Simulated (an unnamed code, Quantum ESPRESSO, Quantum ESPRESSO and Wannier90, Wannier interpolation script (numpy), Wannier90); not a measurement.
# Pb: intrinsic spin Hall effect

Aim: the intrinsic spin Hall conductivity of Pb and its change with filling.

Method: PBEsol, plane waves, spinors with spin–orbit coupling; Wannier interpolation, in Quantum ESPRESSO and Wannier90.

## Step 1: The structure

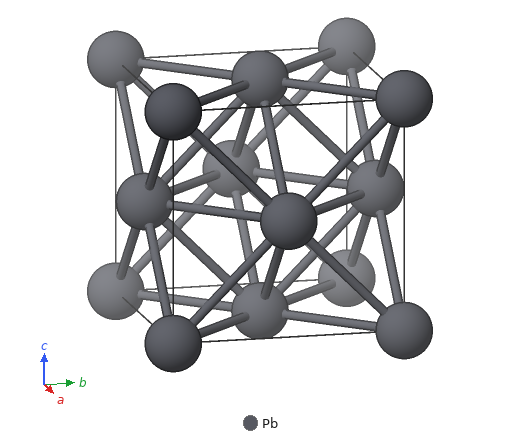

The cell as given, slightly off an axis (lead dark grey). This picture shows the conventional cell, with its axes. Some periodic images of atoms are drawn too.

The cell is taken from the Crystallography Open Database. 

## Step 2: Self-consistent run

A spin Hall current needs spin–orbit coupling here, so the states are spinors from the start. The run fixes the density and the energy scale for the windows of the Wannier step.

The input, scf.in:

```
&control
  calculation = 'scf', prefix = 'w', outdir = './tmp', pseudo_dir = './pseudo'
/
&system
  ibrav = 0, nat = 1, ntyp = 1
  ecutwfc = 58
  occupations = 'smearing', smearing = 'fd', degauss = 0.003675
  nbnd = 21
  noncolin = .true., lspinorb = .true.
/
&electrons
  conv_thr = 1e-09, mixing_beta = 0.7, mixing_mode = 'plain', electron_maxstep = 100
/
CELL_PARAMETERS angstrom
 0.00000000 2.47502000 2.47502000
 2.47502000 0.00000000 2.47502000
 2.47502000 2.47502000 0.00000000
ATOMIC_SPECIES
 Pb 1.0 Pb.upf
ATOMIC_POSITIONS crystal
 Pb 0.00000000 0.00000000 0.00000000
K_POINTS automatic
 7 7 7 0 0 0
```

Command:

```sh
$ OMP_NUM_THREADS=1 mpirun -n 2 pw.x -nk 2 -in scf.in > scf.out
```

What it wrote:

```text
[excerpt: banner, timings and solver notes left out]
Program PWSCF v.7.5 starts
     bravais-lattice index     =            0
     lattice parameter (alat)  =       6.6144  a.u.
     unit-cell volume          =     204.6269 (a.u.)^3
     number of atoms/cell      =            1
     number of atomic types    =            1
     number of electrons       =        14.00
     number of Kohn-Sham states=           21
     kinetic-energy cutoff     =      58.0000  Ry
     charge density cutoff     =     232.0000  Ry
     scf convergence threshold =      1.0E-09
     mixing beta               =       0.7000
     number of iterations used =            8  plain     mixing
     Exchange-correlation= PBESOL
                           (   1   4  10   8   0   0   0)
     Non magnetic calculation with spin-orbit
     celldm(1)=   6.614432  celldm(2)=   0.000000  celldm(3)=   0.000000
     celldm(4)=   0.000000  celldm(5)=   0.000000  celldm(6)=   0.000000
     crystal axes: (cart. coord. in units of alat)
               a(1) = (   0.000000   0.707107   0.707107 )
               a(2) = (   0.707107   0.000000   0.707107 )
               a(3) = (   0.707107   0.707107   0.000000 )
     reciprocal axes: (cart. coord. in units 2 pi/alat)
               b(1) = ( -0.707107  0.707107  0.707107 )
               b(2) = (  0.707107 -0.707107  0.707107 )
               b(3) = (  0.707107  0.707107 -0.707107 )
     PseudoPot. # 1 for Pb read from file:
     ./pseudo/Pb.upf
     Pseudo is Norm-conserving + core correction, Zval = 14.0
     Generated using ONCVPSP code by D. R. Hamann
     atomic species   valence    mass     pseudopotential
     Pb               14.00     1.00000     Pb( 1.00)
     48 Sym. Ops., with inversion, found
   Cartesian axes
     site n.     atom                  positions (alat units)
         1        Pb     tau(   1) = (   0.0000000   0.0000000   0.0000000  )
     number of k points=    20  Fermi-Dirac smearing, width (Ry)=  0.0037
                       cart. coord. in units 2pi/alat
        k(    1) = (   0.0000000   0.0000000   0.0000000), wk =   0.0029155
        k(    2) = (   0.1010153   0.1010153  -0.1010153), wk =   0.0233236
        k(    3) = (   0.2020305   0.2020305  -0.2020305), wk =   0.0233236
        k(    4) = (   0.3030458   0.3030458  -0.3030458), wk =   0.0233236
        k(    5) = (   0.2020305  -0.0000000   0.0000000), wk =   0.0174927
        k(    6) = (   0.3030458   0.1010153  -0.1010153), wk =   0.0699708
        k(    7) = (   0.4040610   0.2020305  -0.2020305), wk =   0.0699708
        k(    8) = (  -0.2020305  -0.4040610   0.4040610), wk =   0.0699708
[... cut ...]
    -4.2853  -4.2853   3.9068   3.9068   8.6294   8.6294  12.8060  12.8060
    14.0757  14.0757  16.8101  16.8101  18.0192
          k =-0.0000-0.6061 0.6061 (  1530 PWs)   bands (ev):
    -7.0771  -7.0771  -7.0315  -7.0315  -4.5703  -4.5703  -4.5100  -4.5100
    -4.2983  -4.2983   4.6237   4.6237   8.0706   8.0706  11.4164  11.4164
    13.6822  13.6822  17.3167  17.3167  19.8204
          k = 0.4041 0.2020 0.0000 (  1541 PWs)   bands (ev):
    -7.0849  -7.0849  -7.0485  -7.0485  -4.5671  -4.5671  -4.5029  -4.5029
    -4.4012  -4.4012   2.0824   2.0824  10.7217  10.7217  12.8734  12.8734
    15.4967  15.4967  20.2627  20.2627  21.2509
          k =-0.2020-0.4041 0.6061 (  1527 PWs)   bands (ev):
    -7.0751  -7.0751  -7.0351  -7.0351  -4.5679  -4.5679  -4.4684  -4.4684
    -4.3955  -4.3955   3.5781   3.5781   8.5268   8.5268  11.9083  11.9083
    14.2532  14.2532  20.2856  20.2856  22.5219
          k =-0.1010-0.5051 0.7071 (  1541 PWs)   bands (ev):
    -7.0720  -7.0720  -7.0348  -7.0348  -4.5701  -4.5701  -4.4941  -4.4941
    -4.3345  -4.3345   4.1435   4.1435   8.8402   8.8402  11.5382  11.5382
    12.6367  12.6367  19.4084  19.4084  20.5028
          k = 0.0000-0.4041 0.6061 (  1541 PWs)   bands (ev):
    -7.0636  -7.0636  -7.0347  -7.0347  -4.5648  -4.5648  -4.4627  -4.4627
    -4.3780  -4.3780   4.5254   4.5254   8.9657   8.9657  10.0809  10.0809
    12.7221  12.7221  20.2811  20.2811  23.8045
     the Fermi energy is    11.0589 ev
!    total energy              =    -140.25395620 Ry
     estimated scf accuracy    <          8.8E-11 Ry
     smearing contrib. (-TS)   =      -0.00020798 Ry
     internal energy E=F+TS    =    -140.25374822 Ry
     The total energy is F=E-TS. E is the sum of the following terms:
     one-electron contribution =     -29.93439922 Ry
     hartree contribution      =      25.15116157 Ry
     xc contribution           =     -39.40339048 Ry
     ewald contribution        =     -96.06712009 Ry
     convergence has been achieved in   6 iterations
     XML data file, charge density, pseudopotentials, collected wavefunctions
     Called by init_run:
     Called by electrons:
     Called by c_bands:
     Called by *egterg:
     Called by h_psi:
                                        0.00s GPU  (     360 calls)
     General routines
     Parallel routines
=------------------------------------------------------------------------------=
   JOB DONE.
=------------------------------------------------------------------------------=
=------------------------------------------------------------------------------=
   JOB DONE.
=------------------------------------------------------------------------------=
```

It took 9.2 s on 2 MPI ranks of Arm Neoverse V2, shared host.

Numbers from this step:

| Property | Result |
| --- | --- |
| Fermi energy | 11.06 eV |

The run, held to time reversal, converged; its Fermi energy lies at 11.06 eV on this program's zero.

## Step 3: States along a path

A path that lies mostly off the mesh serves as the test of the interpolation.

The input, bands.in:

```
&control
  calculation = 'bands', prefix = 'w', outdir = './tmp', pseudo_dir = './pseudo', verbosity = 'low'
/
&system
  ibrav = 0, nat = 1, ntyp = 1
  ecutwfc = 58
  occupations = 'smearing', smearing = 'fd', degauss = 0.003675
  nbnd = 21
  noncolin = .true., lspinorb = .true.
/
&electrons
  conv_thr = 1e-09, mixing_beta = 0.7, mixing_mode = 'plain', electron_maxstep = 100, diago_full_acc = .true.
/
CELL_PARAMETERS angstrom
 0.00000000 2.47502000 2.47502000
 2.47502000 0.00000000 2.47502000
 2.47502000 2.47502000 0.00000000
ATOMIC_SPECIES
 Pb 1.0 Pb.upf
ATOMIC_POSITIONS crystal
 Pb 0.00000000 0.00000000 0.00000000
K_POINTS crystal_b
6
 0.00000000 0.00000000 0.00000000 10
 0.50000000 0.00000000 0.50000000 10
 0.62500000 0.25000000 0.62500000 10
 0.37500000 0.37500000 0.75000000 10
 0.00000000 0.00000000 0.00000000 10
 0.50000000 0.50000000 0.50000000 10
```

Command:

```sh
$ OMP_NUM_THREADS=1 mpirun -n 2 pw.x -nk 2 -in bands.in > bands.out
```

What it wrote:

```text
[excerpt: banner, timings and solver notes left out]
[banner, memory and clock lines left out]
     bravais-lattice index     =            0
     lattice parameter (alat)  =       6.6144  a.u.
     unit-cell volume          =     204.6269 (a.u.)^3
     number of atoms/cell      =            1
     number of atomic types    =            1
     number of electrons       =        14.00
     number of Kohn-Sham states=           21
     kinetic-energy cutoff     =      58.0000  Ry
     charge density cutoff     =     232.0000  Ry
     Exchange-correlation= PBESOL
[...]
-7.0965  -7.0965  -7.0360  -7.0360  -4.6022  -4.6022  -4.4925  -4.4925
    -4.3641  -4.3641   2.9576   2.9576   7.2257   7.2257  15.7706  15.7706
    17.7069  17.7069  20.5339  20.5339  21.0253
          k = 0.3536 0.3536 0.3536 (  1502 PWs)   bands (ev):
    -7.0963  -7.0963  -7.0344  -7.0344  -4.6044  -4.6044  -4.4898  -4.4898
    -4.3601  -4.3601   3.1883   3.1883   6.8962   6.8962  15.7338  15.7338
    17.6725  17.6725  20.7252  20.7252  20.7601
     XML data file, pseudopotentials, collected wavefunctions
                                        0.00s GPU  (     830 calls)
                                        0.00s GPU  (     830 calls)
```

Run time: 20 s. Hardware: 2 MPI ranks; 40 s of CPU time.

## Step 4: Non-self-consistent run

This interface needs every point of a uniform mesh, without symmetry, and many empty states for the outer window.

The input, nscf.in:

```
&control
  calculation = 'nscf', prefix = 'w', outdir = './tmp', pseudo_dir = './pseudo', verbosity = 'low'
/
&system
  ibrav = 0, nat = 1, ntyp = 1
  ecutwfc = 58
  occupations = 'smearing', smearing = 'fd', degauss = 0.003675
  nbnd = 24
  noncolin = .true., lspinorb = .true.
  nosym = .true., noinv = .true.
/
&electrons
  conv_thr = 1e-09, mixing_beta = 0.7, mixing_mode = 'plain', electron_maxstep = 100, diago_full_acc = .true.
/
CELL_PARAMETERS angstrom
 0.00000000 2.47502000 2.47502000
 2.47502000 0.00000000 2.47502000
 2.47502000 2.47502000 0.00000000
ATOMIC_SPECIES
 Pb 1.0 Pb.upf
ATOMIC_POSITIONS crystal
 Pb 0.00000000 0.00000000 0.00000000
K_POINTS crystal
125
 0.0000000000 0.0000000000 0.0000000000 0.00800000
 0.0000000000 0.0000000000 0.2000000000 0.00800000
 0.0000000000 0.0000000000 0.4000000000 0.00800000
 ... (the rest of the uniform mesh)
```

Command:

```sh
$ OMP_NUM_THREADS=1 mpirun -n 2 pw.x -nk 2 -in nscf.in > nscf.out
```

What it wrote:

```text
[excerpt: banner, timings and solver notes left out]
[banner, memory and clock lines left out]
     bravais-lattice index     =            0
     lattice parameter (alat)  =       6.6144  a.u.
     unit-cell volume          =     204.6269 (a.u.)^3
     number of atoms/cell      =            1
     number of atomic types    =            1
     number of electrons       =        14.00
     number of Kohn-Sham states=           24
     kinetic-energy cutoff     =      58.0000  Ry
     charge density cutoff     =     232.0000  Ry
[...]
Dense  grid:    12051 G-vectors     FFT dimensions: (  36,  36,  36)
     The potential is recalculated from file :
     ./tmp/w.save/charge-density
     Starting wfcs are   18 randomized atomic wfcs +    6 random wfcs
     Band Structure Calculation
     End of band structure calculation
     Number of k-points >= 100: set verbosity='high' to print the bands.
     the Fermi energy is    10.9436 ev
     (compare with:    11.0589 eV, computed in scf)
     XML data file, pseudopotentials, collected wavefunctions
                                        0.00s GPU  (    3166 calls)
                                        0.00s GPU  (    3166 calls)
```

Run time: 65 s. Hardware: 2 MPI ranks.

## Step 5: Overlaps, projections and spin matrices

Overlaps between neighbouring points give spreads and the position operator; the spin matrices serve the spin current.

The input, pw2wan.in:

```
&inputpp
  outdir = './tmp', prefix = 'w', seedname = 'w'
  write_mmn = .true., write_amn = .true., write_spn = .true., spn_formatted = .true.
/
```

Command:

```sh
$ OMP_NUM_THREADS=1 mpirun -n 2 pw2wannier90.x -in pw2wan.in > pw2wannier90.out
```

What it wrote:

```text
[excerpt: banner, timings and solver notes left out]
[banner, memory and clock lines left out]
     Reading nscf_save data
     ./tmp/w.save/
     IMPORTANT: XC functional enforced from input :
     Exchange-correlation= PBESOL
                           (   1   4  10   8   0   0   0)
     Any further DFT definition will be discarded
     Please, verify this is what you really want
     Reading collected, re-writing distributed wavefunctions
      Spin CASE ( non-collinear )
  Wannier mode is: standalone
  -----------------
  *** Reading nnkp
  -----------------
[...]
0.000000    0.000000    0.000000  1  1  1    1.000000
[... cut ...]
  *** Compute  A projections
  Number of local k points =      125
  AMN calculated
  ---------------
  *** Compute  M
  ---------------
  Number of local k points =      125
  MMN calculated
  ------------------
  *** Compute  Spin
  ------------------
  Number of local k points =      125
  SPIN calculated
  *** Orbital terms are not computed
  *** SHC terms are not computed
  ----------------
  *** Write bands
  ----------------
  *** Plot info is not printed
  *** Parity info is not printed
  ------------
  *** Stop pp
  ------------
     Internal routines:
     Internal routines:
```

Elapsed: 12 s, on 2 MPI ranks; 23 s of CPU time.

## Step 6: Wannier90

The subspace is chosen for smoothness across the zone with the frozen states kept; with no localisation steps the functions are the projections of the trial orbitals on that subspace.

The input, w.win:

```
num_wann = 8
num_bands = 14
exclude_bands = 1-10
dis_win_max = 22.48
dis_froz_max = 12.8
dis_num_iter = 100
dis_conv_tol = 1e-7
dis_mix_ratio = 0.8
num_iter = 0
conv_tol = 1e-6
conv_window = 4
num_print_cycles = 50
guiding_centres = true
spinors = true
spn_formatted = true
write_u_matrices = true
begin projections
f=0.000000,0.000000,0.000000:s;p
end projections
begin unit_cell_cart
ang
 0.00000000 2.47502000 2.47502000
 2.47502000 0.00000000 2.47502000
 2.47502000 2.47502000 0.00000000
end unit_cell_cart
begin atoms_frac
Pb 0.00000000 0.00000000 0.00000000
end atoms_frac
mp_grid = 5 5 5
begin kpoints
 0.0000000000 0.0000000000 0.0000000000
 0.0000000000 0.0000000000 0.2000000000
 0.0000000000 0.0000000000 0.4000000000
 ... (the rest of the uniform mesh)
end kpoints
```

Command:

```sh
$ OMP_NUM_THREADS=1 mpirun -n 2 wannier90.x w > wannier90.out
```

What it wrote:

```text
[excerpt: banners, tables of k-points and intermediate centres left out]
                                    SYSTEM
                                    ------
                              Lattice Vectors (Ang)
                    a_1     0.000000   2.475020   2.475020
                    a_2     2.475020   0.000000   2.475020
                    a_3     2.475020   2.475020   0.000000
                   Unit Cell Volume:      30.32258  (Ang^3)
                        Reciprocal-Space Vectors (Ang^-1)
                    b_1    -1.269320   1.269320   1.269320
                    b_2     1.269320  -1.269320   1.269320
                    b_3     1.269320   1.269320  -1.269320
 *----------------------------------------------------------------------------*
 |   Site       Fractional Coordinate          Cartesian Coordinate (Ang)     |
 +----------------------------------------------------------------------------+
 | pb   1   0.00000   0.00000   0.00000   |    0.00000   0.00000   0.00000    |
 *----------------------------------------------------------------------------*
                                ------------
                                K-POINT GRID
                                ------------
             Grid size =  5 x  5 x  5      Total points =  125
 *---------------------------------- MAIN ------------------------------------*
 |  Number of Wannier Functions               :                 8             |
 |  Number of Objective Wannier Functions     :                 8             |
 |  Number of input Bloch states              :                14             |
 |  Output verbosity (1=low, 5=high)          :                 1             |
[... cut ...]
   Number of target bands to extract:    8
                   Unitarised projection of Wannier functions
                   ------------------------------------------
   A_mn = <psi_m|g_n> --> S = A.A^+ --> U = S^-1/2.A
   In dis_project... done
   Using an inner window (linner = T)
   In dis_proj_froz... done
                   Extraction of optimally-connected subspace
                   ------------------------------------------
 +---------------------------------------------------------------------+<-- DIS
 |  Iter     Omega_I(i-1)      Omega_I(i)      Delta (frac.)    Time   |<-- DIS
 +---------------------------------------------------------------------+<-- DIS
[... further iterations ...]
             <<<      Delta < 1.000E-07  over  3 iterations     >>>
             <<< Disentanglement convergence criteria satisfied >>>
        Final Omega_I    13.36797446 (Ang^2)
 +----------------------------------------------------------------------------+
 Writing checkpoint file w.chk... done
 *------------------------------- WANNIERISE ---------------------------------*
[... further iterations ...]
 | Iter  Delta Spread     RMS Gradient      Spread (Ang^2)  |<-- CONV
 +--------------------------------------------------------------------+<-- CONV
 Initial State
      0     0.198E+02     0.0000000000       19.7880109736  <-- CONV
 Final State
  WF centre and spread    1  ( -0.000000,  0.000000, -0.000000 )     1.64245399
  WF centre and spread    2  (  0.000000, -0.000000, -0.000000 )     1.64245399
  WF centre and spread    3  (  0.000000, -0.000000,  0.000000 )     2.75054906
  WF centre and spread    4  (  0.000000,  0.000000, -0.000000 )     2.75054906
  WF centre and spread    5  ( -0.000000, -0.000000,  0.000000 )     2.75050122
  WF centre and spread    6  ( -0.000000,  0.000000,  0.000000 )     2.75050122
  WF centre and spread    7  ( -0.000000, -0.000000, -0.000000 )     2.75050122
  WF centre and spread    8  ( -0.000000,  0.000000, -0.000000 )     2.75050122
  Sum of centres and spreads ( -0.000000,  0.000000,  0.000000 )    19.78801097
         Spreads (Ang^2)       Omega I      =    13.367974458
        ================       Omega D      =     0.003468261
                               Omega OD     =     6.416568254
    Final Spread (Ang^2)       Omega Total  =    19.788010974
 Writing checkpoint file w.chk... done
 *---------------------------------------------------------------------------*
 |                               PLOTTING                                    |
 *---------------------------------------------------------------------------*
 All done: wannier90 exiting
```

Read from the output:

| Item | Value |
| --- | --- |
| gauge-invariant spread | 13.37 Å² |
| diagonal spread | 0.003468 Å² |
| off-diagonal spread | 6.417 Å² |
| total spread | 19.79 Å² |

[end of part 1 of 2]

[Logs and program files are shortened in this print: banners, set-up blocks, solver, clock and traceback lines can be left out without a mark of their own.]

[Logs are printed without paths, hosts, clocks, repeated set-up lines and the standing remarks that a program may print on its own settings, such as how far it seeks lower states.]

[Hosts, paths, dates, database ids (printed as entryN), source tags and the programs' standing remarks are cut or masked in the printed files.]

[Where a cell is said to come from a database of computed structures, the database is the Materials Project.]

[Lattice constants of own cells that a recipe calls measured were typed without a cited source.]
